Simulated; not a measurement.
Single-point calculation, with input and output: AlN

- system: AlN (P3m1, 8 atoms in the cell)
- method: DFT PBEsol, scalar-relativistic, plane waves, PAW, no spin polarisation

The structure derives from an entry of the Crystallography Open Database. Figures and captions count atoms from 1; the log counts them from 0 in places.

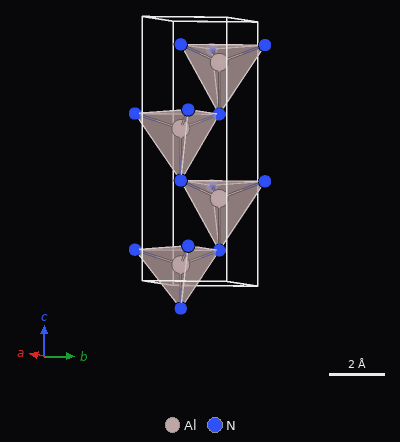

The structure as given in the input (polyhedral view of the cell of the calculation, set on other vectors, seen at an oblique angle; polyhedra are completed across the faces of the cell).

Input file:
```yaml
crystal:
  lattice:
    - [-3.1137929129, 0.0, 0.0]
    - [-1.5568964565, -2.6966237647, 0.0]
    - [0.0, 0.0, 9.6671109118]
  atoms:
    - { symbol: Al, position: [0.3333333333, 0.3333333333, 0.932570881] }
    - { symbol: Al, position: [0.3333333333, 0.3333333333, 0.4170543527] }
    - { symbol: Al, position: [0.6666666667, 0.6666666667, 0.1592960885] }
    - { symbol: Al, position: [0.6666666667, 0.6666666667, 0.6748126168] }
    - { symbol: "N", position: [0.3333333333, 0.3333333333, 0.0984621756] }
    - { symbol: "N", position: [0.3333333333, 0.3333333333, 0.6139787039] }
    - { symbol: "N", position: [0.6666666667, 0.6666666667, 0.3562204398] }
    - { symbol: "N", position: [0.6666666667, 0.6666666667, 0.8717369681] }
basis:
  ecutwfc: 520.0
kpoints:
  mp_grid: { grid: [8, 8, 3] }
hamiltonian:
  xc: pbesol
scf:
  occupations: { method: gaussian, width: 0.05 }
output:
  forces: true
  stress: true
  eigenvalues: true
  write_density: true
  write_potential: true
  elf: true
  volumetric_format: npy
```

Run on 2 threads of Intel Xeon (Granite Rapids), 32 GiB of memory available, shared host.

Launch command:
```bash
dft run input.yaml --threads 2 --pin off --max-ram 4096MiB --backend cpu --events-out ev --progress --plain --runs-dir out
```

The program's output:
```
Engine: dft, x86_64-unknown-linux-gnu
Pseudopotentials: kind: paw
Pseudopotential: Al, paw, valence charge 3, recommended cutoff 420 eV (normal), Al.paw
Pseudopotential: N, paw, valence charge 5, recommended cutoff 420 eV (normal), N.paw
Functional definition: PBEsol
  exchange = pbesol_x
  correlation = pbesol_c
Crystal: 8 atoms, lattice volume = 81.172 Å³
Basis set: ecut = 520 eV, 2165 PW (Γ), exchange–correlation on 48×48×144 points (8 copies of the dense FFT grid, shifted against one another)
Bands: 24, of which v1, the nominal top of the filled ones, is band 16 counted from 1 (15 counted from 0)
Symmetry: 6 space group operations
Space group: P3m1 (ITA 156), of the structure as read, at distance tolerance 4.3e-5 Å
k-points: 25 of 192 (time reversal used)
Non-local potential: Al, projectors of the file, l = 0: 2, l = 1: 2, l = 2: 1
Non-local potential: N, projectors of the file, l = 0: 2, l = 1: 2, l = 2: 1
PAW form: soft (Blöchl's): semilocal exchange-correlation on the pseudo side does not see the compensation charge
PAW frozen core: Al, regenerated for the run's functional, and the local potential with it (the file was generated under x = pbe(κ = 0.804, μ = 0.2195149727645171), c = pbe(β = 0.06672455060314922))
PAW frozen core: N, regenerated for the run's functional, and the local potential with it (the file was generated under x = pbe(κ = 0.804, μ = 0.2195149727645171), c = pbe(β = 0.06672455060314922))
PAW one-centre angular grid: Al, 110 points (default); XC on 64 Gauss nodes
PAW one-centre angular grid: N, 110 points (default); XC on 64 Gauss nodes
Initial density: superposition of atomic densities (neutral atoms: chi_scale 0, normalization atom), corrected by the library's trained network
Initial wavefunctions: pseudopotential atomic-orbital guess
Functional: x = pbesol(κ = 0.804, μ = 0.12345679012345678), c = pbesol(β = 0.046)
SCF iter   1: F=—  HF=-3622.875341 eV  |F-HF|=—  |Δ(HF+E_count)|=         —  Δρ=1.01e-2  dr2=8.88e-2  ethr=1.77e-3  ⟨swp⟩=6.9  Hψ=3448  notcnv=0  defer=5
preconditioner: auto → none  [insulator: Δε(μ)=4.215 eV  Ē_g=13.153 eV  σ=0.050 eV  W_gap=1.00  n_scr=12 (ndim 8)  ℏωp=23.3 eV  f_vac=0.000  D(μ)=0.00/eV (n_scr^D=0)  ε∞_Penn≈4.1]
SCF iter   2: F=—  HF=-3622.849613 eV  |F-HF|=—  |Δ(HF+E_count)|=   2.57e-2  Δρ=1.57e-3  dr2=2.09e-3  ethr=2.77e-4  ⟨swp⟩=3.0  Hψ=1266  notcnv=0  defer=95
SCF iter   3: F=—  HF=-3622.849167 eV  |F-HF|=—  |Δ(HF+E_count)|=   4.46e-4  Δρ=5.66e-4  dr2=1.66e-4  ethr=6.52e-6  ⟨swp⟩=3.0  Hψ=944  notcnv=0  defer=95
SCF iter   4: F=—  HF=-3622.849151 eV  |F-HF|=—  |Δ(HF+E_count)|=   1.63e-5  Δρ=1.38e-4  dr2=3.33e-5  ethr=5.19e-7  ⟨swp⟩=2.0  Hψ=756  notcnv=0  defer=95
SCF iter   5: F=—  HF=-3622.849203 eV  |F-HF|=—  |Δ(HF+E_count)|=   5.28e-5  Δρ=2.31e-5  dr2=2.42e-7  ethr=1.04e-7  ⟨swp⟩=2.0  Hψ=804  notcnv=0  defer=95
SCF iter   6: F=-3622.849203 eV  HF=-3622.849203 eV  |F-HF|=1.66e-8  |Δ(HF+E_count)|=   1.70e-9  Δρ=5.63e-6  dr2=2.64e-8  ethr=3.13e-10  ⟨swp⟩=12.2  Hψ=4122  notcnv=0
SCF 1 converged in 6 iterations: F = -3622.849203 eV  dr2 = 2.64e-8
  greatest PAW one-centre occupation: 0.799 electrons in one spin orbital (limit 2), on the N atom at site 4 (counted from 0), in its partial waves of l = 0
SCF converged after 6 iterations
Free energy (F): -3622.849203 eV
Harris-Foulkes:  -3622.849203 eV  (|F-HF|=1.66e-8)
Internal energy: -3622.849203 eV  (E = F + TS)
E sigma→0 (E₀):  -3622.849203 eV
Fermi energy:    9.519457 eV
--- Per-component energies (eV) ---
  E_band       = 65.033000
  E_kinetic    = 641.833772
  E_local      = -900.705671  (includes V_loc(G=0)·N_el)
  E_nonlocal   = 225.072889
  E_hartree    = 312.809973
  E_xc         = -404.598954
  E_vxc        = -432.141385  (∫ρ·V_xc dr)
  E_paw        = -2312.375441  (= ΣΔE_a)
  E_vpaw       = -94.646931  (= ΣTr[D̂ρ^β])
  E_aug_tail   = 0.000035  (compensation charges beyond the density's cutoff)
  E_ewald      = -1185.074757
  E_core_change = 0.188951  (= ΣΔE_core)
  E_smearing   = -0.000000  (= −TS)
  E_closure    = -0.000000  (closes the sum)
  Σ components = -3622.849203   (vs F -3622.849203, Δ=0.00e0)
--- Forces (eV/Å), atoms counted from 1 ---
  atom   1  Al     0.00000000     0.00000000    -8.15540878
  atom   2  Al     0.00000000     0.00000000     0.27338348
  atom   3  Al     0.00000000    -0.00000000     0.62281020
  atom   4  Al     0.00000000    -0.00000000     0.29076023
  atom   5  N     -0.00000000    -0.00000000     8.02353785
  atom   6  N      0.00000000     0.00000000    -0.27053102
  atom   7  N     -0.00000000     0.00000000    -0.29012051
  atom   8  N      0.00000000     0.00000000    -0.49444505
  max |Σ_I F_I| component: 1.36e-5 eV/Å
--- Stress (GPa, compression-positive) ---
        1.720896      -0.000000      -0.000000
       -0.000000       1.720896       0.000000
       -0.000000       0.000000      27.424247
  P = ⅓ Tr σ = 10.2887 GPa (102.887 kbar)
--- Band table (eV; the first three rows and the last of 25) ---
  k-point 0: bands = ["-8.2718", "-7.1609", "-6.7177", "-5.4581", "1.2434", "3.9115", "4.2251", "5.8594", "5.8594", "6.6578", "6.6578", "6.9631", "6.9631", "7.3485", "7.3485", "7.3746", "11.6643", "13.5181", "13.8587", "14.2289", "17.3595", "17.8124", "17.9628", "17.9628"]
  k-point 1: bands = ["-8.2370", "-7.3889", "-6.3571", "-5.6469", "1.6124", "2.7380", "5.5060", "5.8614", "5.8614", "6.6385", "6.6385", "6.8071", "6.9918", "6.9918", "7.3371", "7.3371", "12.1148", "12.9901", "13.8976", "14.3181", "17.3387", "17.9050", "17.9050", "17.9632"]
  k-point 2: bands = ["-8.0780", "-6.9847", "-6.5468", "-5.3530", "1.4748", "3.7936", "4.0072", "5.2558", "5.6569", "6.0327", "6.3692", "6.4821", "6.6263", "6.8120", "7.2932", "7.3078", "12.4866", "14.0584", "14.2048", "14.7923", "16.5500", "16.9010", "17.1394", "17.4800"]
  k-point 24: bands = ["-6.2321", "-5.3916", "-5.1193", "-4.8970", "1.7087", "2.2737", "2.5072", "2.9670", "3.2874", "3.4685", "4.3725", "5.0258", "5.1745", "5.6731", "6.1781", "6.5798", "12.7774", "13.6667", "14.8925", "15.3521", "15.8881", "16.1054", "16.6016", "16.9910"]
```

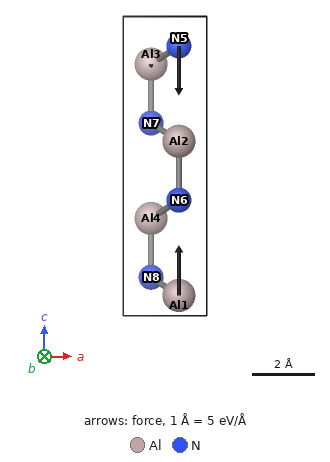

Forces on the atoms as black arrows (ball-and-stick view of the cell of the calculation, set on other vectors, along the b axis; atoms are numbered from 1 in the order of the input); the smallest are left out. The largest act on Al1 (8.16 eV/Å); N5 (8.02 eV/Å). The geometry is not a stationary point of this energy.

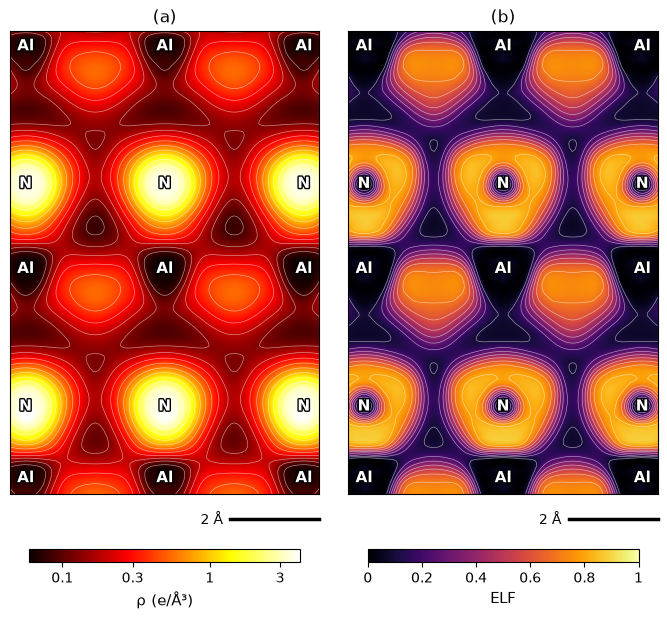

(a) valence pseudo-density; (b) electron localisation function on the (010) plane of the conventional cell. Atoms in the plane: Al and N. Al–N (1.60 Å): the density is about 1.1 e/Å³ at the midpoint; the ELF is about 0.90 at the midpoint. Away from the nuclei the density in this plane falls to 0.08 e/Å³ at its lowest. Core electrons are frozen (PAW), so the fields are smoothed inside the atomic spheres.

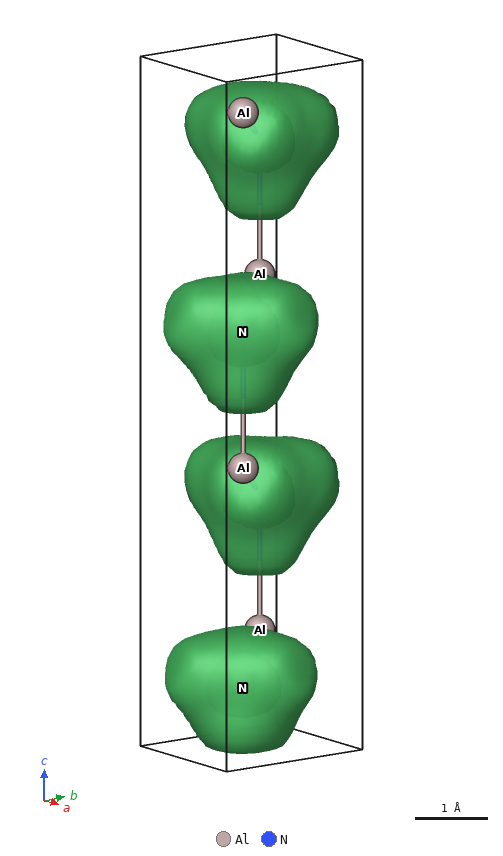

Isosurface of the ELF at 0.75 (green), seen slightly off an axis. Only the valence region is drawn (cores and ρ < 0.01 e/Å³ removed). Sticks mark near contacts. The outline is the cell set on symmetry axes. Along the contacts the grid gives the following. Al–N (1.60 Å): the ELF is about 0.90 at the midpoint.

Key numbers:

```csv
quantity,value
outcome,converged
space group (tolerance 0.01 Å),P3m1 (156)
electrons treated,32
free energy,−3622.8492 eV
Fermi energy,9.519 eV
gap on the k-point mesh,4.29 eV
pressure,10.29 GPa
largest force (length of the vector),8.155 eV/Å
wall time,1.9 s (CPU time 3.6 s)
peak memory,0.39 GiB
```
